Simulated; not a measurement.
# Optical response of HgSe

What colour and refractive index does HgSe have at this level of theory?

Main program and level: unnamed code; DFT, PBE, plane-wave PAW, default files, scalar-relativistic, independent-particle optical response without local fields.

## 1. The structure

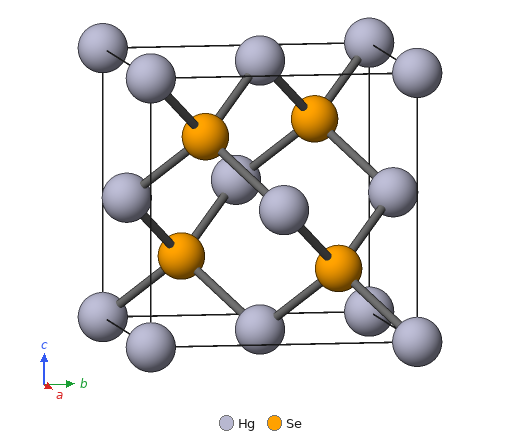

Start, viewed slightly off an axis; mercury light grey, selenium orange. This picture shows the conventional cell, with its axes. Bonds to atoms that aren't drawn are left out. Some periodic images of atoms are drawn too.

## 2. Ground state and bands

The self-consistent density comes first; it also tells whether there is a gap, which decides the occupations and the need for a Drude term.

This step: DFT, PBE, plane-wave PAW, default files, scalar-relativistic, ground state.

The input, input.yaml:

```yaml
crystal:
  lattice:
    - [0.0, 3.039, 3.039]
    - [3.039, 0.0, 3.039]
    - [3.039, 3.039, 0.0]
  atoms:
    - { symbol: Hg, position: [0.0, 0.0, 0.0] }
    - { symbol: Se, position: [0.75, 0.75, 0.75] }
kpoints:
  mp_grid: { grid: [6, 6, 6] }
  band_path:
    path:
      - [[0.0, 0.0, 0.0], [0.5, 0.0, 0.5], [0.5, 0.25, 0.75], [0.375, 0.375, 0.75], [0.0, 0.0, 0.0], [0.5, 0.5, 0.5], [0.625, 0.25, 0.625], [0.5, 0.25, 0.75], [0.5, 0.5, 0.5], [0.375, 0.375, 0.75]]
      - [[0.625, 0.25, 0.625], [0.5, 0.0, 0.5]]
    npoints: 6
scf:
  occupations: { method: fermi_dirac, width: 0.05 }
  n_extra_bands: 6
hamiltonian:
  xc: pbe
  pseudopotentials: { kind: paw }
output:
  forces: true
  stress: true
  populations: true
  write_bands: true
  write_density: true
  write_potential: true
  elf: true
  volumetric_format: npy
```

The run is started by

```bash
$ dft run input.yaml --threads 4 --pin off --max-ram 8192MiB --backend cpu --events-out ev --progress --plain --runs-dir out
```

Numbers of over 12 decimals in the logs are rounded to 6 here.

Output:

```text
scf.n_extra_bands = 6 over 18 filled bands (N_el = 36.0): the run solves 24 bands
Engine: dft, x86_64-unknown-linux-gnu
Pseudopotentials: kind: paw
Pseudopotential: Hg, paw, valence charge 20, recommended cutoff 420 eV (normal), Hg.paw
Pseudopotential: Se, paw, valence charge 16, recommended cutoff 420 eV (normal), Se.paw
Functional definition: PBE
  parameter kappa = 0.804
  parameter beta = 0.066725
  exchange = pbe_x(kappa = kappa, mu = beta*pi^2/3)
  correlation = pbe_c(beta = beta)
Crystal: 2 atoms, lattice volume = 56.133 Å³
Basis set: ecut = 420 eV, 1067 PW (Γ), exchange–correlation on 60×60×60 points (8 copies of the dense FFT grid, shifted against one another)
Bands: 24, of which v1, the nominal top of the filled ones, is band 18 counted from 1 (17 counted from 0)
Symmetry: 24 space group operations
Space group: F-43m (ITA 216), of the structure as read, at distance tolerance 3.8e-5 Å
k-points: 16 of 216 (time reversal used)
Non-local potential: Hg, projectors of the file, l = 0: 3, l = 1: 2, l = 2: 2, l = 3: 1
Non-local potential: Se, projectors of the file, l = 0: 2, l = 1: 2, l = 2: 3, l = 3: 1
PAW form: soft (Blöchl's): semilocal exchange-correlation on the pseudo side does not see the compensation charge
PAW one-centre angular grid: Hg, 590 points (default); XC on 64 Gauss nodes
PAW one-centre angular grid: Se, 590 points (default); XC on 64 Gauss nodes
Initial density: superposition of atomic densities (neutral atoms: chi_scale 0, normalization atom), corrected by the library's trained network
Initial wavefunctions: pseudopotential atomic-orbital guess
Functional: x = pbe(κ = 0.804, μ = 0.219515), c = pbe(β = 0.066725)
SCF iter   1: F=—  HF=-19282.881299 eV  |F-HF|=—  |Δ(HF+E_count)|=         —  Δρ=1.13e-3  dr2=1.21e-3  ethr=1.77e-3  ⟨swp⟩=5.9  Hψ=1727  notcnv=0
preconditioner: auto → none  [insulator: Δε(μ)=0.821 eV  Ē_g=13.018 eV  σ=0.050 eV  W_gap=0.68  n_scr=14 (ndim 8)  ℏωp=21.0 eV  f_vac=0.193  D(μ)=0.13/eV (n_scr^D=0)  ε∞_Penn≈3.6]
SCF iter   2: F=—  HF=-19282.882035 eV  |F-HF|=—  |Δ(HF+E_count)|=   7.36e-4  Δρ=4.65e-4  dr2=1.24e-4  ethr=3.37e-6  ⟨swp⟩=2.0  Hψ=664  notcnv=0  defer=7
SCF iter   3: F=—  HF=-19282.882088 eV  |F-HF|=—  |Δ(HF+E_count)|=   5.30e-5  Δρ=2.25e-4  dr2=2.72e-5  ethr=3.45e-7  ⟨swp⟩=2.6  Hψ=606  notcnv=0  defer=7
SCF iter   4: F=—  HF=-19282.882129 eV  |F-HF|=—  |Δ(HF+E_count)|=   4.03e-5  Δρ=7.07e-5  dr2=2.72e-6  ethr=7.55e-8  ⟨swp⟩=2.0  Hψ=500  notcnv=0  defer=7
iter 5 did not close the SCF: its close was put off for the readings that it lacked (scf_convergence_deferred on its scf_iter line)
SCF iter   5: F=-19282.882135 eV  HF=-19282.882135 eV  |F-HF|=1.96e-7  |Δ(HF+E_count)|=   6.51e-6  Δρ=1.21e-5  dr2=6.28e-8  ethr=7.55e-9  ⟨swp⟩=2.0  Hψ=508  notcnv=0  defer=7
SCF iter   6: F=-19282.882135 eV  HF=-19282.882135 eV  |F-HF|=1.82e-8  |Δ(HF+E_count)|=   2.21e-7  Δρ=3.58e-6  dr2=4.83e-9  ethr=1.74e-10  ⟨swp⟩=9.2  Hψ=2496  notcnv=0
SCF 1 converged in 6 iterations: F = -19282.882135 eV  dr2 = 4.83e-9
  greatest PAW one-centre occupation: 1.000 electrons in one spin orbital (limit 2), on the Hg atom at site 0 (counted from 0), in its partial waves of l = 0
NSCF: frozen V_eff on 62 k-points
SCF converged after 6 iterations
Free energy (F): -19282.882135 eV
Harris-Foulkes:  -19282.882135 eV  (|F-HF|=1.82e-8)
Internal energy: -19282.881141 eV  (E = F + TS)
E sigma→0 (E₀):  -19282.881638 eV
Entropy (-TS):   -0.000994 eV (-0.497 meV/atom)
Fermi energy:    8.940788 eV
--- Per-component energies (eV) ---
  E_band       = -869.369556
  E_kinetic    = 722.464274
  E_local      = -5776.368958  (includes V_loc(G=0)·N_el)
  E_nonlocal   = -522.623672
  E_hartree    = 2644.676097
  E_xc         = -324.615944
  E_vxc        = -360.485376  (∫ρ·V_xc dr)
  E_paw        = -11855.647014  (= ΣΔE_a)
  E_vpaw       = -221.709679  (= ΣTr[D̂ρ^β])
  E_aug_tail   = 0.000345  (compensation charges beyond the density's cutoff)
  E_ewald      = -4170.766268
  E_smearing   = -0.000994  (= −TS)
  E_closure    = 0.000000  (closes the sum)
  Σ components = -19282.882135   (vs F -19282.882135, Δ=0.00e0)
--- Forces (eV/Å), atoms counted from 1 ---
  atom   1  Hg    -0.00000000     0.00000000     0.00000000
  atom   2  Se     0.00000000    -0.00000000    -0.00000000
  max |Σ_I F_I| component: 2.78e-17 eV/Å
--- Stress (GPa, compression-positive) ---
        4.760892      -0.000000      -0.000000
       -0.000000       4.760892       0.000000
       -0.000000       0.000000       4.760892
  P = ⅓ Tr σ = 4.7609 GPa (47.609 kbar)
--- Band table (eV; the first three rows and the last of 16) ---
  k-point 0: bands = [... 14 lower, 2.4678, 7.9714, 8.9033, 8.9033, 8.9033, 14.3984, 14.3984, 14.3984, ... 2 higher]
  k-point 1: bands = [... 14 lower, 2.4653, 6.6033, 8.6358, 8.6358, 9.7305, 14.0119, 14.7507, 14.7507, ... 2 higher]
  k-point 2: bands = [... 14 lower, 2.4869, 4.7111, 8.1523, 8.1523, 10.0426, 14.9048, 15.1382, 15.1382, ... 2 higher]
  k-point 15: bands = [... 14 lower, 3.0294, 3.6530, 6.2585, 6.5039, 12.2986, 13.1256, 16.1522, 16.6324, ... 2 higher]
--- Löwdin populations: 2 sites ---
  site symbol       q [e]
     0     Hg     18.9288
     1     Se     16.8533
  spilling = 0.006052 (of n_electrons = 36.000000)
```

Run time: 2.6 s. Hardware: 4 threads of Intel Xeon Platinum 8488C (Sapphire Rapids), shared host; peak memory 0.42 GiB.

Numbers from this step:

```
free energy         : -19282.8821 eV
Fermi energy        : 8.941 eV
electrons           : 36
symmetry operations : 24
pressure            : 4.761 GPa
volume              : 56.13 Å³
gap on the path     : 0 eV
```

There are states at the Fermi level within the smearing, so the occupations stay smeared and the carriers get a Drude term. The cell is left with a pressure of 4.8 GPa, as it stands unrelaxed at this level.

The electronic bands at the labelled points (eV, zero at the Fermi level; # counts the bands kept):

```tsv
point	#5	#6	#7	#8	#9	#10	#11	#12
Γ	-6.47	-0.97	-0.04	-0.04	-0.04	5.46	5.46	5.46
X	-6.10	-5.13	-2.35	-2.35	2.76	2.96	8.42	9.82
W	-5.85	-5.34	-2.79	-2.46	3.59	5.10	6.06	7.43
K	-5.94	-5.30	-2.94	-1.93	2.90	4.45	7.92	8.19
Γ	-6.47	-0.97	-0.04	-0.04	-0.04	5.46	5.46	5.46
L	-6.15	-5.56	-1.01	-1.01	1.08	6.23	6.23	6.96
U	-5.94	-5.30	-2.94	-1.93	2.90	4.45	7.92	8.19
W	-5.85	-5.34	-2.79	-2.46	3.59	5.10	6.06	7.43
L	-6.15	-5.56	-1.01	-1.01	1.08	6.23	6.23	6.96
K	-5.94	-5.30	-2.94	-1.93	2.90	4.45	7.92	8.19
jump to U	-5.94	-5.30	-2.94	-1.93	2.90	4.45	7.92	8.19
X	-6.10	-5.13	-2.35	-2.35	2.76	2.96	8.42	9.82
```

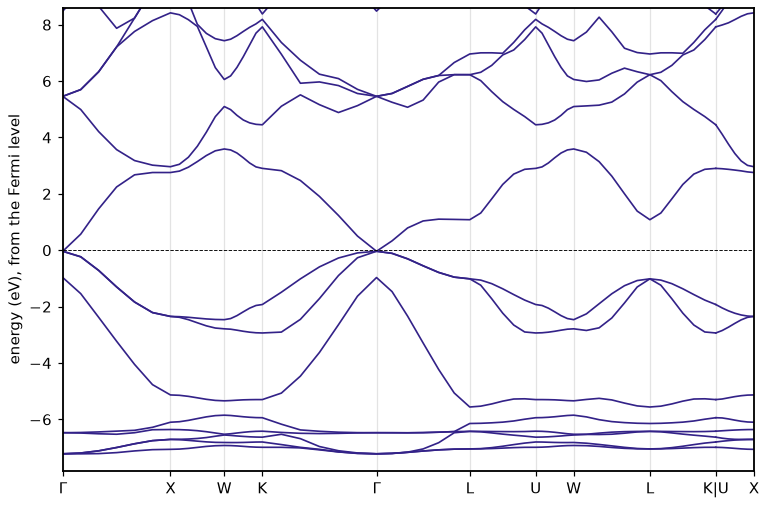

Electronic bands along the path.

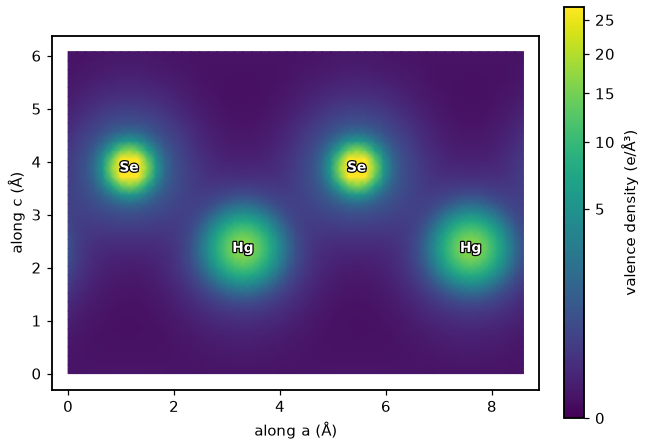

Valence density in the ac plane of a cell with a along [110], b along [-110] and c along [001] of the cube at fractional y = 0.000, with atoms of Hg and Se within 0.2 Å of it. It is the smooth field of the valence electrons, not physical close to the nuclei. The map starts off the cell's origin, so that atoms lie inside it. The colour scale is stretched toward low values.

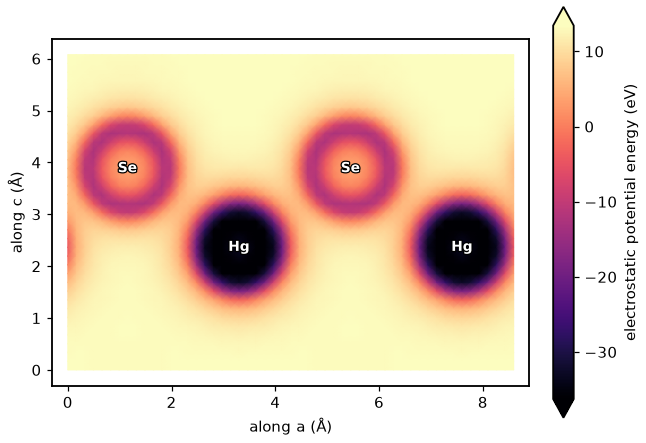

Electrostatic potential energy in the ac plane of a cell with a along [110], b along [-110] and c along [001] of the cube at fractional y = 0.000, with atoms of Hg and Se within 0.2 Å of it. With pseudopotentials it is smooth inside the atoms' cores, unlike the true potential. The map starts off the cell's origin, so that atoms lie inside it.

## 3. Spectrum

With the density converged, the vertical transitions are summed over the zone.

This step: DFT, PBE, plane-wave PAW, default files, scalar-relativistic, independent-particle optical response without local fields.

input.yaml, the sections that differ from step 2:

```yaml
kpoints:
  mp_grid: { grid: [8, 8, 8] }
scf:
  occupations: { method: fermi_dirac, width: 0.05 }
output:
  optics:
    e_range: [0, 22]
    de: 0.05
    sigma: 0.15
    drude_damping: 0.1
    nscf_kmesh: { grid: [14, 14, 14] }
    bands: { spectra_wanted_up_to: 22 }
# crystal, hamiltonian: as in step 2
```

Output:

```text
[...]
Crystal: 2 atoms, lattice volume = 56.133 Å³
Basis set: ecut = 420 eV, 1067 PW (Γ)
Bands: 22, of which v1, the nominal top of the filled ones, is band 18 counted from 1 (17 counted from 0)
[... 1 set-up line as in the run before ...]
[...]
k-points: 29 of 512 (time reversal used)
[...]
SCF iter   1: F=—  HF=-19282.887782 eV  |F-HF|=—  |Δ(HF+E_count)|=         —  Δρ=1.24e-3  dr2=1.52e-3  ethr=1.77e-3  ⟨swp⟩=6.0  Hψ=2776  notcnv=0
[...]
SCF iter   8: F=-19282.888618 eV  HF=-19282.888618 eV  |F-HF|=0.00e0  |Δ(HF+E_count)|=  1.49e-10  Δρ=1.06e-7  dr2=3.67e-12  ethr=1.00e-12  ⟨swp⟩=3.2  Hψ=1699  notcnv=0
SCF 1 converged in 8 iterations: F = -19282.888618 eV  dr2 = 3.67e-12
[...]
NSCF: frozen V_eff on 104 k-points
output.optics: what the bands over the 52 summed would add to eps1, eps2 and the energy-loss function is held between a lower and an upper bound (5 Lanczos steps). eps1, eps2 and their loss function (loss_summed_bands) are given on every row as the summed bands alone make them. Along an axis, on a row where the two bounds hold the loss function to about 1 % of the greater of itself and 0.5 % of |1/eps|, its cell (loss_completed) is given, with the completed eps1 and eps2 that it is formed of (a cell that is left empty reads nan in the table and null in the record). The two bounds hold it so along every axis on all 440 rows up to 22.000 eV. [rest of the remark cut]
SCF converged after 8 iterations
Free energy (F): -19282.888618 eV
[...]
Internal energy: -19282.888016 eV  (E = F + TS)
E sigma→0 (E₀):  -19282.888317 eV
Entropy (-TS):   -0.000601 eV (-0.301 meV/atom)
Fermi energy:    8.954988 eV
[...]
--- Band table (eV; the first three rows and the last of 29) ---
  k-point 0: bands = [... 14 lower, 2.4679, 7.9698, 8.8999, 8.8999, 8.8999, 14.3974, 14.3974, 14.3974]
  k-point 1: bands = [... 14 lower, 2.4655, 7.0544, 8.7405, 8.7405, 9.5189, 14.0577, 14.6145, 14.6145]
  k-point 2: bands = [... 14 lower, 2.4709, 5.6480, 8.3844, 8.3844, 9.9766, 14.2648, 15.0017, 15.0017]
  k-point 28: bands = [... 14 lower, 3.0890, 3.5974, 6.1498, 6.4751, 12.5291, 14.0355, 14.9956, 16.3687]
```

It took 42 s on 4 threads; peak memory 1.6 GiB; 2.7 min of CPU time.

This step gave:

| Quantity | Value |
| --- | --- |
| main peak of the optical conductivity above 1 eV, first axis | 6.694 eV |
| Drude plasma energy, first axis | 0.3641 eV |
| bands summed | 52 |
| spectra valid up to | 35.10 eV |
| program's estimate of the k-sum error in Im epsilon | 0.02 % |
| electrons in the f-sum | 19.92 |

The Im ε, any direction has structure finer than the step of the table below, so its rows give means over 1 eV, whole bins alone (the curve runs from 0.3 to 22 eV). Peaks (eV: height): 2.2: 10.8, 5.1: 10.9, 6.7: 9.60.

The Im ε, any direction by photon energy; means over each step:

```tsv
photon energy (eV)	Im ε, any direction
1	5.54
2	8.64
3	6.80
4	5.14
5	8.21
6	5.68
7	7.32
8	4.16
9	2.73
10	2.06
11	1.36
12	1.22
13	1.29
14	0.826
15	0.703
16	0.742
17	0.501
18	0.837
19	0.911
20	0.629
21	0.598
```

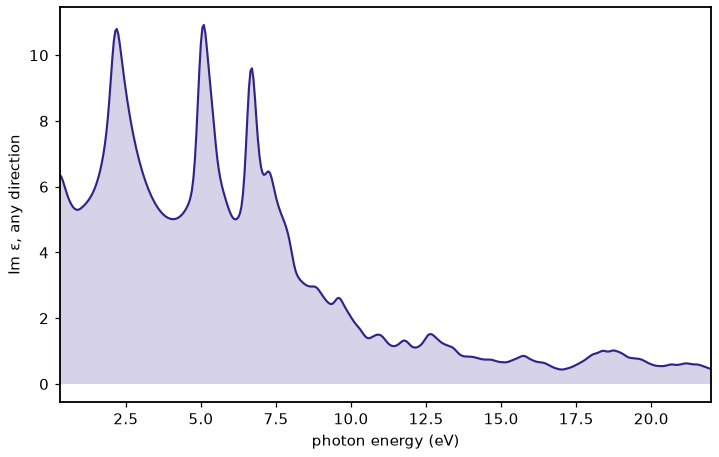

Im ε, any direction, plotted against photon energy.

Table of Re ε, any direction by photon energy:

```tsv
photon energy (eV)	Re ε, any direction
2	10.7
4	4.62
6	1.37
8	-2.27
10	-1.15
12	-0.121
14	0.0567
16	0.331
18	0.906
20	0.441
22	0.593
```

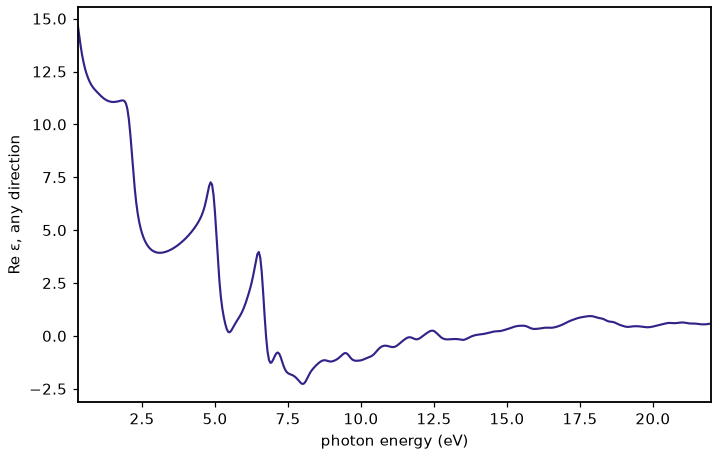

Re ε, any direction against photon energy.

The loss function −Im 1/ε at q → 0, any direction has structure finer than the step of the table below, so its rows give means over 2 eV, whole bins alone (the curve runs from 0.3 to 22 eV). Peaks (eV: height): 12.2: 0.901, 14.4: 1.28, 16.6: 1.18, 19.9: 1.10.

The loss function −Im 1/ε at q → 0, any direction by energy loss; means over each step:

```tsv
energy loss (eV)	loss function −Im 1/ε at q → 0, any direction
2	0.0608
4	0.101
6	0.134
8	0.213
10	0.432
12	0.761
14	1.12
16	1.06
18	0.626
20	0.936
```

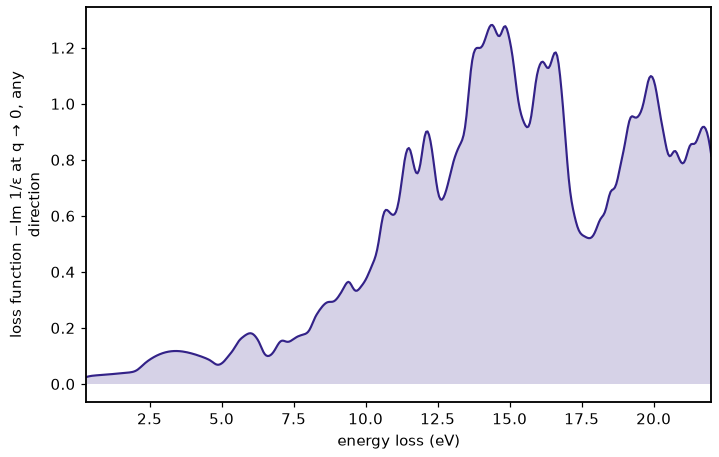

Loss function −Im 1/ε at q → 0, any direction, plotted against energy loss.

Refractive index n and extinction k against photon energy:

```tsv
photon energy (eV)	n	k
1	3.47	0.769
2	3.53	1.31
3	2.41	1.37
4	2.39	1.05
5	2.98	1.74
6	1.83	1.41
7	1.67	1.97
8	1.10	1.87
9	0.949	1.45
10	0.769	1.32
11	0.725	1.02
12	0.722	0.802
13	0.747	0.850
14	0.666	0.622
15	0.725	0.459
16	0.756	0.490
17	0.821	0.268
18	1.04	0.420
19	0.868	0.542
20	0.769	0.388
21	0.868	0.346
22	0.818	0.278
```

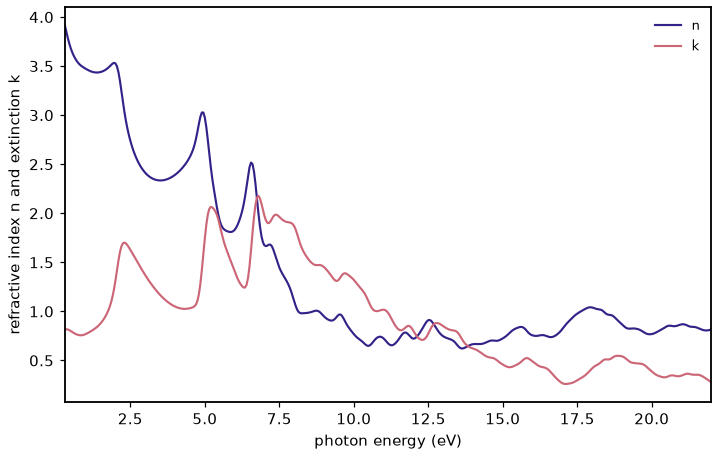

Refractive index n and extinction k, plotted against photon energy.

The reflectivity at normal incidence, any direction has structure finer than the step of the table below, so its rows give means over 2 eV, whole bins alone (the curve runs from 0.3 to 22 eV). Peaks (eV: height): 2.1: 37.7, 5.2: 39.4, 8.1: 44.4, 10.1: 36.9, 13.5: 22.1, 19.1: 8.30.

The reflectivity at normal incidence, any direction by photon energy; means over each step:

```tsv
photon energy (eV)	reflectivity at normal incidence, any direction (%)
2	33.6
4	26.4
6	33.5
8	39.5
10	33.3
12	20.0
14	16.2
16	7.19
18	4.44
20	5.86
```

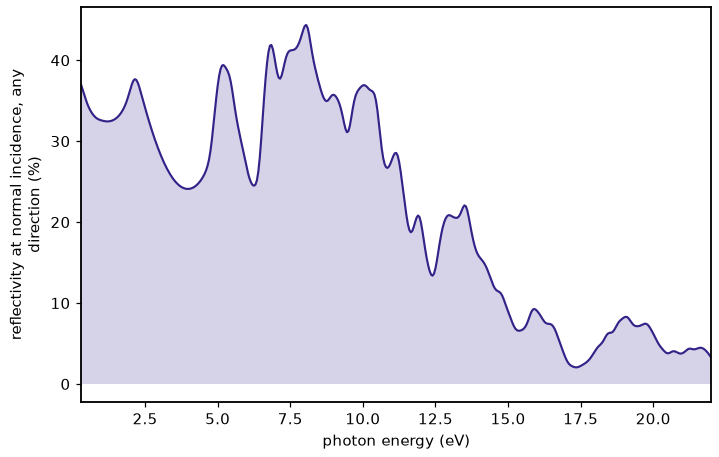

Reflectivity at normal incidence, any direction, plotted against photon energy.

Optical constants at common wavelengths, from n + ik = √ε:

```tsv
wavelength (nm)	n	k	R (%)	1/α
1550	3.52	0.757	32.9	163 nm
1064	3.45	0.796	32.4	106 nm
532	2.98	1.697	36.3	25 nm
450	2.53	1.494	31.1	24 nm
365	2.34	1.203	25.7	24 nm
248	2.98	1.741	36.8	11 nm
193	2.32	1.304	27.1	12 nm
```

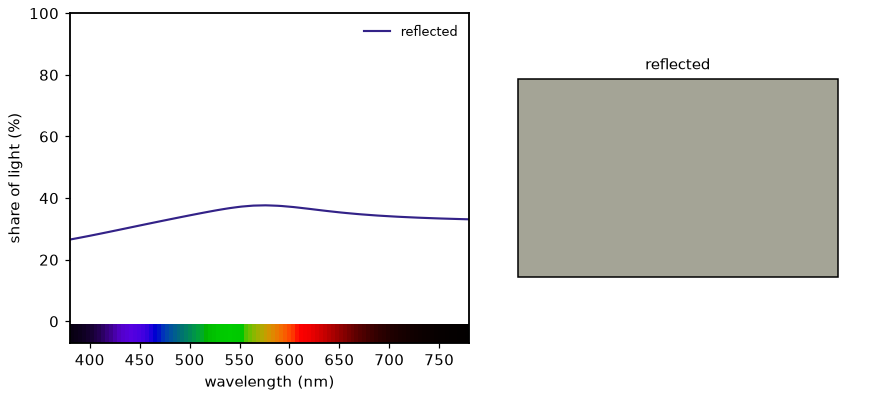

Light reflected across the visible range, with the colour that it makes of daylight (sRGB).

A polished face would reflect 36 % of daylight and look faintly yellow-green (CIE x = 0.325, y = 0.348 under D65).

## 4. What came out

* gap on the path: 0 eV
* main peak of the optical conductivity above 1 eV, first axis: 6.69 eV
* Drude plasma energy, first axis: 0.364 eV

What this shows: At this level (PBE, independent particles) HgSe is a semimetal or has a tiny gap, with few carriers whose number hangs on mesh and smearing, and a Drude plasma energy of 0.4 eV; it reflects 37 % at 550 nm. Along x the bare Drude plasma energy is 0.4 eV; Re ε first rises through zero at 12.12 eV, higher, since interband strength adds to the carriers'. A polished face would reflect 36 % of daylight and look faintly yellow-green (CIE x = 0.325, y = 0.348 under D65). In the base run ε includes the program's bounded estimate of what the bands above those summed add. The carriers' damping of 0.1 eV is typed, not computed; at 0.8 eV the carriers give 0 % of Im ε along the first axis; the rest comes from the sum over bands, which at low energy also holds close bands and the noise of the mesh. Spin-orbit coupling is left out although heavy atoms are present. Bands touch or overlap by little at this level, so the carriers are few and their weight hangs on smearing, mesh and functional. The Fermi-Dirac width of 0.05 eV acts as an electron temperature of 580 K in the carriers' term.

[Logs are printed without paths, hosts, clocks, repeated set-up lines and the standing remarks that a program may print on its own settings, such as how far it seeks lower states.]

[Hosts, paths, dates, database ids (printed as entryN), source tags and the programs' standing remarks are cut or masked in the printed files.]
